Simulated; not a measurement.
**A Hubbard U under G0W0: KCdCO3F (P-6m2)**

How do the start's gap and the G0W0 gap of KCdCO3F (P-6m2) follow the U on Cd d?

Program: an electronic-structure code. Level of theory: G0W0 on a series of starts, plane waves, PAW. Results are calculated unless marked as measured.

### 1. The starting structure

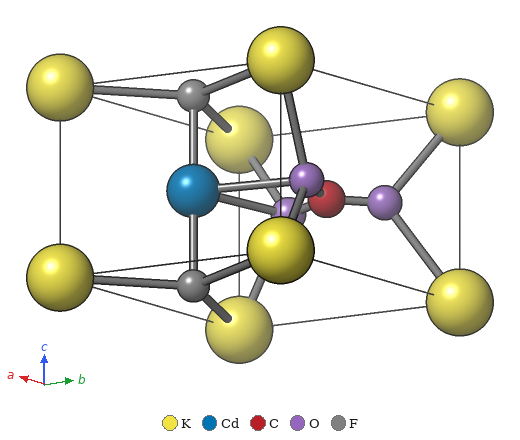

The cell as given, from a free direction (potassium yellow, cadmium blue, carbon red, oxygen purple, fluorine grey). Some periodic images of atoms are drawn too.

Geometry: measured cell, ions relaxed with PBE. The runs that relaxed it are not among those shown.

### 2. Start PBE

G0W0 replaces the xc potential by the self-energy, built once from these orbitals. Only a window of levels is corrected, while the sums run over the empty bands that the input names. This step takes PAW set soft_1 files.

This step: G0W0 on PBE, plane waves, PAW; PAW set soft_1.

Contents of input.yaml:

```yaml
crystal:
  lattice:
    - [5.1324, 0.0, 0.0]
    - [-2.5662, 4.4447887824, 0.0]
    - [0.0, 0.0, 4.4324]
  atoms:
    - { symbol: K, position: [0.0, 0.0, 0.0] }
    - { symbol: Cd, position: [0.6666666667, 0.3333333333, 0.5] }
    - { symbol: C, position: [0.3333333333, 0.6666666667, 0.5] }
    - { symbol: O, position: [0.1878970915, 0.3757941831, 0.5] }
    - { symbol: O, position: [0.1878970915, 0.8121029085, 0.5] }
    - { symbol: O, position: [0.6242058169, 0.8121029085, 0.5] }
    - { symbol: F, position: [0.6666666667, 0.3333333333, 0.0] }
kpoints:
  mp_grid: { grid: [6, 6, 6] }
hamiltonian:
  xc: pbe
  pseudopotentials: { kind: paw, paw: { folder: soft_1 } }
scf:
  occupations: { method: fixed }
gw:
  n_empty_bands: 421
  ecut_chi: 150.0
  qp_bands: [v2, c2]
  qp_kpoints: band_edges
  screening: { model: contour_deformation }
```

Launch:

```console
dft run input.yaml --threads 2 --pin off --max-ram 92160MiB --backend cuda --events-out ev --progress --plain --runs-dir out --devices 1 --max-vram 13GiB
```

Numbers of over 12 decimals in the logs are rounded to 6 here.

Log:

```text
GPUs: using 1 of 1 available (devices: 1).
Engine: dft, x86_64-unknown-linux-gnu
Pseudopotentials: kind: paw
Pseudopotential: K, paw, valence charge 9, recommended cutoff 420 eV (normal), soft_1/K.paw
Pseudopotential: Cd, paw, valence charge 20, recommended cutoff 420 eV (normal), soft_1/Cd.paw
Pseudopotential: C, paw, valence charge 4, recommended cutoff 420 eV (normal), soft_1/C.paw
Pseudopotential: O, paw, valence charge 6, recommended cutoff 420 eV (normal), soft_1/O.paw
Pseudopotential: F, paw, valence charge 7, recommended cutoff 420 eV (normal), soft_1/F.paw
Functional definition: PBE
  parameter kappa = 0.804
  parameter beta = 0.066725
  exchange = pbe_x(kappa = kappa, mu = beta*pi^2/3)
  correlation = pbe_c(beta = beta)
device memory: the entry about to start is reckoned to put 1.4 GiB on a device that reports 53.6 GiB free (of which the cap on the GPU budget leaves the run 13.0 GiB)
GPU FFT provider: cuFFT
GPU libraries: cuBLAS 13.8.2, cuFFT 12.4.0, cuSOLVER 12.3.4
Crystal: 7 atoms, lattice volume = 101.114 Å³
Basis set: ecut = 420 eV, 1977 PW (Γ)
Bands: 36, of which v1, the nominal top of the filled ones, is band 29 counted from 1 (28 counted from 0)
Symmetry: 12 space group operations
Space group: P-6m2 (ITA 187), of the structure as read, at distance tolerance 4.7e-5 Å
k-points: 28 of 216 (time reversal used)
Non-local potential: K, projectors of the file, l = 0: 3, l = 1: 2, l = 2: 2
Non-local potential: Cd, projectors of the file, l = 0: 3, l = 1: 2, l = 2: 2, l = 3: 1
Non-local potential: C, projectors of the file, l = 0: 2, l = 1: 2, l = 2: 1
Non-local potential: O, projectors of the file, l = 0: 2, l = 1: 2, l = 2: 1
Non-local potential: F, projectors of the file, l = 0: 2, l = 1: 2, l = 2: 1
PAW form: soft (Blöchl's): semilocal exchange-correlation on the pseudo side does not see the compensation charge
PAW one-centre angular grid: K, 110 points (default); XC on 64 Gauss nodes
PAW one-centre angular grid: Cd, 590 points (default); XC on 64 Gauss nodes
PAW one-centre angular grid: C, 110 points (default); XC on 64 Gauss nodes
PAW one-centre angular grid: O, 110 points (default); XC on 64 Gauss nodes
PAW one-centre angular grid: F, 110 points (default); XC on 64 Gauss nodes
Initial density: superposition of atomic densities (chi_scale 0.1, normalization cell, long waves kept (reshape's long-wave potential 0.01 eV rms))
Initial wavefunctions: pseudopotential atomic-orbital guess
GPU buffer pool allocated for 38880 grid points (all kernels)
GPU transforms: local potential and band sums: pruned to the plane-wave sphere, on 36×36×30
Functional: x = pbe(κ = 0.804, μ = 0.219515), c = pbe(β = 0.066725)
SCF iter   1: F=—  HF=-12562.628862 eV  |F-HF|=—  |Δ(HF+E_count)|=         —  Δρ=1.64e-1  dr2=2.55e1  ethr=3.10e-3  ⟨swp⟩=4.1  Hψ=3504  notcnv=0  defer=114
preconditioner: auto → Resta (q_TF=auto, 2.487 Å⁻¹)  ε∞=3.7  [insulator: Δε(μ)=0.637 eV  Ē_g=15.600 eV  n_scr=26 (ndim 8)  ℏωp=25.6 eV  f_vac=0.079  ε∞_Penn≈3.7]
SCF iter   2: F=—  HF=-12557.071763 eV  |F-HF|=—  |Δ(HF+E_count)|=    5.56e0  Δρ=8.03e-2  dr2=4.08e0  ethr=3.10e-3  ⟨swp⟩=4.0  Hψ=2621  notcnv=0  defer=117
SCF iter   3: F=—  HF=-12556.120511 eV  |F-HF|=—  |Δ(HF+E_count)|=   9.51e-1  Δρ=2.43e-2  dr2=6.93e-1  ethr=3.10e-3  ⟨swp⟩=2.2  Hψ=2023  notcnv=0  defer=93
SCF iter   4: F=—  HF=-12555.935177 eV  |F-HF|=—  |Δ(HF+E_count)|=   1.85e-1  Δρ=7.42e-3  dr2=9.44e-2  ethr=1.19e-3  ⟨swp⟩=2.0  Hψ=1864  notcnv=0  defer=139
SCF iter   5: F=—  HF=-12555.919315 eV  |F-HF|=—  |Δ(HF+E_count)|=   1.59e-2  Δρ=2.32e-3  dr2=8.61e-3  ethr=1.63e-4  ⟨swp⟩=2.1  Hψ=1563  notcnv=0  defer=140
SCF iter   6: F=—  HF=-12555.922882 eV  |F-HF|=—  |Δ(HF+E_count)|=   3.57e-3  Δρ=1.60e-3  dr2=2.05e-3  ethr=1.49e-5  ⟨swp⟩=2.8  Hψ=1923  notcnv=0  defer=140
[...]
SCF iter  11: F=-12555.923253 eV  HF=-12555.923253 eV  |F-HF|=2.65e-9  |Δ(HF+E_count)|=   3.91e-8  Δρ=3.67e-6  dr2=1.11e-8  ethr=1.72e-10  ⟨swp⟩=11.6  Hψ=4825  notcnv=0
SCF 1 converged in 11 iterations: F = -12555.923253 eV  dr2 = 1.11e-8
[...]
device memory: the entry about to start is reckoned to put 1.4 GiB (of the 1.5 GiB reckoned in all, the device holds 0.1 GiB already) on a device that reports 54.4 GiB free (of which the cap on the GPU budget leaves the run 12.9 GiB)
NSCF: frozen V_eff on 28 k-points, pencils in batches of 32, up to order 144
[...]
device memory: the entry about to start is reckoned to put 4.4 GiB on a device that reports 54.6 GiB free (of which the cap on the GPU budget leaves the run 13.0 GiB)
NSCF: frozen V_eff on 28 k-points
G₀W₀ screening: q 1/28
[... further progress lines ...]
SCF converged after 11 iterations
Free energy (F): -12555.923253 eV
Harris-Foulkes:  -12555.923253 eV  (|F-HF|=2.65e-9)
Internal energy: -12555.923253 eV  (E = F + TS)
E sigma→0 (E₀):  -12555.923253 eV
Fermi energy:    4.969568 eV
--- Per-component energies (eV) ---
  E_band       = -715.240743
  E_kinetic    = 1487.825629
  E_local      = -6573.573989  (includes V_loc(G=0)·N_el)
  E_nonlocal   = 404.219877
  E_hartree    = 2779.029636
  E_xc         = -629.109762
  E_vxc        = -789.785609  (∫ρ·V_xc dr)
  E_paw        = -5677.484195  (= ΣΔE_a)
  E_vpaw       = -801.990092  (= ΣTr[D̂ρ^β])
  E_aug_tail   = 0.003326  (compensation charges beyond the density's cutoff)
  E_ewald      = -4346.833774
  E_smearing   = -0.000000  (= −TS)
  E_closure    = -0.000000  (closes the sum)
  Σ components = -12555.923253   (vs F -12555.923253, Δ=0.00e0)
--- Band table (eV; the first three rows and the last of 28) ---
  k-point 0: bands = [... 25 lower, 3.2311, 3.5447, 3.5447, 4.9646, 6.8032, 10.8451, 11.3061, 13.8581, ... 3 higher]
  k-point 1: bands = [... 25 lower, 3.2036, 3.5613, 3.5613, 4.9657, 7.2197, 10.7089, 11.5014, 13.9305, ... 3 higher]
  k-point 2: bands = [... 25 lower, 3.1325, 3.5938, 3.5938, 4.9681, 8.2606, 10.4141, 11.6100, 14.0680, ... 3 higher]
  k-point 27: bands = [... 25 lower, 3.3977, 3.5725, 3.6552, 4.5261, 10.7431, 11.0632, 11.9604, 12.6008, ... 3 higher]
--- G₀W₀: contour deformation, 7 samples at zero and on the imaginary axis and 3 off it, 216 q-points, 421 empty bands' worth ---
  eigenvalues of the whole cell's RPA ε∞ on this k-mesh (on a slab, of 1 + 4πα/V) = 2.3371, 2.8781, 2.8781; static W/v taken at q = 0 is 0.372939
  bands read: the sum over 450 bands ends inside a degenerate multiplet in 3 slots, whose members it reads at an even weight; the widest, k=0: bands 450 to 451 (counted from 1) at 1/2 each
  gw.qp_kpoints: band_edges: 28 of 28 stored k-points solved, in 1 pass; an edge of the gap read off the rows below is read off those points alone
    ik  band        ε_KS         Σx   Σc(E_QP)       V_xc       Z   E_QP_lin       E_QP  E_QP is
     0    28      3.5447   -25.2188     4.2647   -19.6666  0.7508     2.2231     2.2572  root
     0    29      4.9646   -27.0646     4.5577   -21.3158  0.7524     3.7470     3.7736  root
     0    30      6.8032    -8.7475    -3.7418   -13.3310  0.8435     7.6506     7.6449  root
     0    31     10.8451   -11.2785    -4.3508   -17.3215  0.7859    12.5845    12.5373  root
     1    28      3.5613   -25.2700     4.2600   -19.7213  0.7513     2.2386     2.2726  root
     1    29      4.9657   -27.0679     4.5576   -21.3197  0.7524     3.7486     3.7752  root
     1    30      7.2197    -9.3903    -3.6895   -13.9724  0.8388     8.1191     8.1123  root
     1    31     10.7089   -10.9280    -4.2949   -16.8720  0.7907    12.4003    12.3580  root
     2    28      3.5938   -25.3626     4.2511   -19.8191  0.7522     2.2678     2.3014  root
     2    29      4.9681   -27.0741     4.5575   -21.3267  0.7525     3.7517     3.7782  root
     2    30      8.2606   -10.9912    -3.6413   -15.6653  0.8266     9.3043     9.2934  root
     2    31     10.4141   -10.1561    -4.2070   -15.9032  0.8003    11.9871    11.9542  root
     3    28      3.6097   -25.4051     4.2470   -19.8633  0.7526     2.2814     2.3149  root
     3    29      4.9696   -27.0769     4.5575   -21.3294  0.7525     3.7531     3.7796  root
[...]
26    31     10.9789   -11.4185    -4.2028   -17.3200  0.7853    12.7264    12.6776  root
    27    28      3.6552   -31.3731     4.7883   -25.2978  0.7627     2.3325     2.3682  root
    27    29      4.5261   -26.8518     4.4911   -21.1014  0.7530     3.2334     3.2669  root
    27    30     10.7431   -13.0234    -4.2240   -18.6644  0.7833    12.2017    12.1601  root
    27    31     11.0632   -11.9060    -4.2916   -17.9440  0.7792    12.8645    12.8096  root
```

It took 2 min on 1 × NVIDIA H100 80GB HBM3 (shared by 6 runs) with 2 threads of AMD EPYC 7R13 (Zen 3), shared host; peak memory 2.7 GiB.

This step gave:

```yaml
bands_summed: 450
rpa_eps_infinity_on_this_mesh_eigenvalues: 2.337, 2.878, 2.878
plane_waves_in_the_screening_matrix: 405
q_points_in_the_mesh: 216
g0w0_gap_on_the_mesh: 3.865 eV
k_of_the_valence_top: 0, 0, -0.5
k_of_the_conduction_bottom: 0, 0, 0
starting_gap_on_the_mesh: 1.834 eV
z_at_the_valence_top: 0.7525
z_at_the_conduction_bottom: 0.8435
least_direct_g0w0_gap_on_the_computed_points: 3.871 eV
```

The gap on the mesh goes from 1.83 eV to 3.87 eV, a correction of +2.03 eV. Between the two edge states, bare exchange in place of the xc potential would open the gap by 10.33 eV, and correlation takes back 8.30 eV.

### 3. Start PBE+U(Cd-d,3)

A Hubbard term shifts the chosen shell in the start, and with it the screening and the orbitals.

This step: G0W0 on PBE+U, plane waves, PAW; PAW set soft_1.

Changes to input.yaml since step 2:

```diff
@@ -17,2 +17,5 @@
   xc: pbe
+  hubbard:
+    projectors: ortho-atomic
+    sites: [{ species: Cd, l: d, u_eff: 3.0 }]
   pseudopotentials: { kind: paw, paw: { folder: soft_1 } }
```

Log:

```text
GPUs: using 1 of 1 available (devices: 1).
[...]
GPU FFT provider: cuFFT
GPU libraries: cuBLAS 13.8.2, cuFFT 12.4.0, cuSOLVER 12.3.4
Crystal: 7 atoms, lattice volume = 101.114 Å³
Basis set: ecut = 420 eV, 1977 PW (Γ)
Bands: 36, of which v1, the nominal top of the filled ones, is band 29 counted from 1 (28 counted from 0)
[... 1 set-up line left out ...]
[...]
k-points: 28 of 216 (time reversal used)
[...]
GPU buffer pool allocated for 38880 grid points (all kernels)
[...]
SCF iter   1: F=—  HF=-12562.555579 eV  |F-HF|=—  |Δ(HF+E_count)|=         —  Δρ=1.63e-1  dr2=2.53e1  ethr=3.10e-3  ⟨swp⟩=4.0  Hψ=3503  notcnv=0  defer=113
[...]
SCF iter  10: F=-12555.908968 eV  HF=-12555.908968 eV  |F-HF|=6.63e-9  |Δ(HF+E_count)|=   1.76e-6  Δρ=7.95e-6  dr2=8.76e-8  ethr=1.72e-10  ⟨swp⟩=10.5  Hψ=5723  notcnv=0
SCF 1 converged in 10 iterations: F = -12555.908968 eV  dr2 = 8.76e-8
[...]
Occupation matrices written to <dir>
[...]
0    28      3.5428   -25.2187     4.2548   -19.6662  0.7519     2.2109     2.2451  root
     0    29      4.9622   -27.0649     4.5454   -21.3158  0.7537     3.7319     3.7585  root
     0    30      6.8032    -8.7401    -3.7289   -13.3289  0.8453     7.6689     7.6630  root
     0    31     10.8434   -11.2790    -4.3403   -17.3224  0.7869    12.5934    12.5465  root
     1    28      3.5595   -25.2709     4.2502   -19.7218  0.7523     2.2265     2.2605  root
     1    29      4.9633   -27.0681     4.5453   -21.3197  0.7537     3.7335     3.7601  root
     1    30      7.2180    -9.3658    -3.6790   -13.9569  0.8407     8.1371     8.1301  root
     1    31     10.7072   -10.9281    -4.2846   -16.8726  0.7917    12.4093    12.3671  root
[...]
27    28      3.5707   -25.2279     4.2095   -19.7082  0.7537     2.2260     2.2604  root
    27    29      4.4877   -26.6383     4.4722   -20.9180  0.7534     3.2071     3.2396  root
    27    30     10.7407   -13.0017    -4.2032   -18.6472  0.7858    12.2252    12.1830  root
    27    31     11.0612   -11.9040    -4.2814   -17.9427  0.7802    12.8731    12.8185  root
[key lines of the parts left out:]
SCF converged after 10 iterations
Free energy (F): -12555.908968 eV
Fermi energy:    4.967084 eV
```

Run time: 1.7 min. Hardware: 1 × NVIDIA H100 80GB HBM3 (shared by 6 runs) with 2 threads; peak memory 2.8 GiB; 2.7 min of CPU time.

Numbers from this step:

| Property | Result |
| --- | --- |
| bands summed | 450 |
| RPA ε∞ on this mesh (eigenvalues) | 2.316, 2.860, 2.860 |
| plane waves in the screening matrix | 405 |
| q-points in the mesh | 216 |
| G0W0 gap on the mesh | 3.899 eV |
| k of the valence top | 0, 0, -0.5 |
| k of the conduction bottom | 0, 0, 0 |
| starting gap on the mesh | 1.836 eV |
| Z at the valence top | 0.7538 |
| Z at the conduction bottom | 0.8453 |
| least direct G0W0 gap on the computed points | 3.905 eV |

Against the run with 6×6×6 mesh, 421 empty bands, screening to 150 eV, PAW set soft_1 files on PBE, the gap moves by +0.03 eV.

### 4. Start PBE+U(Cd-d,6)

Changes to input.yaml since step 3:

```diff
@@ -19,3 +19,3 @@
     projectors: ortho-atomic
-    sites: [{ species: Cd, l: d, u_eff: 3.0 }]
+    sites: [{ species: Cd, l: d, u_eff: 6.0 }]
   pseudopotentials: { kind: paw, paw: { folder: soft_1 } }
```

Log:

```text
GPUs: using 1 of 1 available (devices: 1).
[...]
GPU FFT provider: cuFFT
GPU libraries: cuBLAS 13.8.2, cuFFT 12.4.0, cuSOLVER 12.3.4
Crystal: 7 atoms, lattice volume = 101.114 Å³
Basis set: ecut = 420 eV, 1977 PW (Γ)
Bands: 36, of which v1, the nominal top of the filled ones, is band 29 counted from 1 (28 counted from 0)
[... 1 set-up line left out ...]
[...]
k-points: 28 of 216 (time reversal used)
[...]
1    31     10.7057   -10.9282    -4.2767   -16.8732  0.7924    12.4161    12.3740  root
[...]
26    28      3.5714   -25.4111     4.2314   -19.8738  0.7540     2.2318     2.2655  root
    26    29      4.4750   -26.5919     4.4747   -20.8693  0.7538     3.1950     3.2271  root
    26    30     10.1168   -11.7845    -3.9934   -17.1020  0.8035    11.4706    11.4409  root
    26    31     10.9752   -11.4137    -4.1859   -17.3175  0.7870    12.7416    12.6931  root
[key lines of the parts left out:]
SCF converged after 10 iterations
Free energy (F): -12555.897024 eV
Fermi energy:    4.965087 eV
```

Run time: 2.3 min. Hardware: 1 × NVIDIA H100 80GB HBM3 (shared by 6 runs) with 2 threads; peak memory 2.7 GiB; 3.8 min of CPU time.

This step gave:

```
bands summed                                 : 450
RPA ε∞ on this mesh (eigenvalues)            : 2.300, 2.845, 2.845
plane waves in the screening matrix          : 405
G0W0 gap on the mesh                         : 3.926 eV
k of the valence top                         : 0, 0, -0.5
k of the conduction bottom                   : 0, 0, 0
starting gap on the mesh                     : 1.838 eV
least direct G0W0 gap on the computed points : 3.932 eV
```

Against the run with 6×6×6 mesh, 421 empty bands, screening to 150 eV, PAW set soft_1 files on PBE+U(Cd-d,3), the gap moves by +0.03 eV.

### 5. Start PBE+U(Cd-d,8)

Changes to input.yaml since step 4:

```diff
@@ -19,3 +19,3 @@
     projectors: ortho-atomic
-    sites: [{ species: Cd, l: d, u_eff: 6.0 }]
+    sites: [{ species: Cd, l: d, u_eff: 8.0 }]
   pseudopotentials: { kind: paw, paw: { folder: soft_1 } }
```

Log:

```text
GPUs: using 1 of 1 available (devices: 1).
[...]
GPU FFT provider: cuFFT
GPU libraries: cuBLAS 13.8.2, cuFFT 12.4.0, cuSOLVER 12.3.4
Crystal: 7 atoms, lattice volume = 101.114 Å³
Basis set: ecut = 420 eV, 1977 PW (Γ)
Bands: 36, of which v1, the nominal top of the filled ones, is band 29 counted from 1 (28 counted from 0)
[... 1 set-up line left out ...]
[...]
k-points: 28 of 216 (time reversal used)
[...]
1    31     10.7049   -10.9282    -4.2723   -16.8734  0.7927    12.4199    12.3778  root
[...]
25    28      3.5509   -25.3334     4.2384   -19.7880  0.7535     2.2101     2.2440  root
    25    29      4.4858   -26.6664     4.4901   -20.9272  0.7539     3.2049     3.2368  root
    25    30      9.4671   -11.8247    -3.8115   -16.9082  0.8102    10.7616    10.7390  root
    25    31     10.8685   -10.5771    -4.1124   -16.3387  0.7961    12.5586    12.5176  root
[key lines of the parts left out:]
SCF converged after 10 iterations
Free energy (F): -12555.890060 eV
Fermi energy:    4.963985 eV
```

Elapsed: 2.3 min, on 1 × NVIDIA H100 80GB HBM3 (shared by 6 runs) with 2 threads; peak memory 2.7 GiB.

Numbers from this step:

- bands summed: 450
- RPA ε∞ on this mesh (eigenvalues): 2.291, 2.837, 2.837
- plane waves in the screening matrix: 405
- G0W0 gap on the mesh: 3.942 eV
- k of the valence top: 0, 0, -0.5
- k of the conduction bottom: 0, 0, 0
- starting gap on the mesh: 1.839 eV
- least direct G0W0 gap on the computed points: 3.948 eV

Against the run with 6×6×6 mesh, 421 empty bands, screening to 150 eV, PAW set soft_1 files on PBE+U(Cd-d,6), the gap moves by +0.016 eV.

### 6. The series

All with 6×6×6 mesh, 421 empty bands, screening to 150 eV, PAW set soft_1 files. Times are wall times on 1 × NVIDIA H100 80GB HBM3 (shared by 6 runs) with 2 threads of AMD EPYC 7R13 (Zen 3), shared host, good to a factor of about two.

```
U on Cd d (eV)  starting gap (eV)  G0W0 gap (eV)  shift (eV)  mean RPA ε∞     time
             0               1.83           3.87       +2.03         2.70    2 min
             3               1.84           3.90       +2.06         2.68  1.7 min
             6               1.84           3.93       +2.09         2.66  2.3 min
             8               1.84           3.94       +2.10         2.66  2.3 min
```

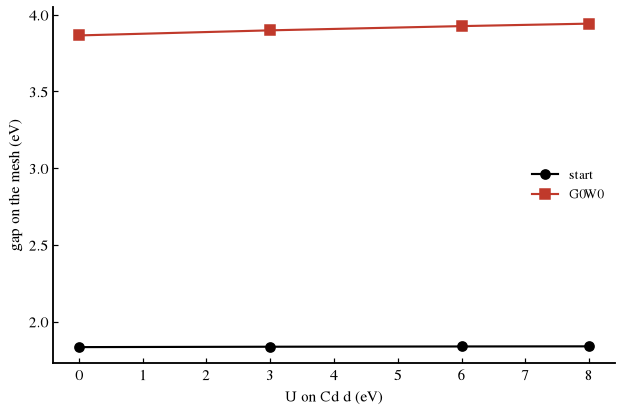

Starting and G0W0 gaps against the U on Cd d.

### 7. Outcome

| Property | Result |
| --- | --- |
| PBE | start 1.83 eV, G0W0 3.87 eV |
| PBE+U(Cd-d,3) | start 1.84 eV, G0W0 3.90 eV |
| PBE+U(Cd-d,6) | start 1.84 eV, G0W0 3.93 eV |
| PBE+U(Cd-d,8) | start 1.84 eV, G0W0 3.94 eV |
| known limits | not at the basis limit; d shell near the gap, gap tends to lie low; no spin-orbit coupling |

**Reading.** From 0 to 8 eV the starting gap changes by +0.01 eV and the G0W0 gap by +0.08 eV, while the mean ε∞ goes from 2.70 to 2.66. The correction stays positive over the whole series, so no start here reproduces itself. Bands and cutoff are finite, so the gap is not at the basis limit. The miss can reach some tenths of an eV and take either sign; the mesh is an error of its own. A d shell, filled or nearly so, lies near the gap. One-shot GW converges very slowly in bands there, not always from below, and on a semilocal start the gap tends to come out low; starts rich in exact exchange can overshoot instead. The many-body steps are scalar-relativistic: spin-orbit coupling is not in them.

[Paths, hosts, dates, memory and timing lines, banners, echoed tables and standing remarks are left out of the program output.]

[Logs are printed without paths, hosts, clocks, repeated set-up lines and the standing remarks that a program may print on its own settings, such as how far it seeks lower states.]

[Runs of the session that timed out or met a known fault of the program may be left out.]

[Cells called generated may have been cut or substituted from an entry of the Crystallography Open Database or the Materials Project.]

[Hosts, paths, dates, database ids (printed as entryN), source tags and the programs' standing remarks are cut or masked in the printed files.]
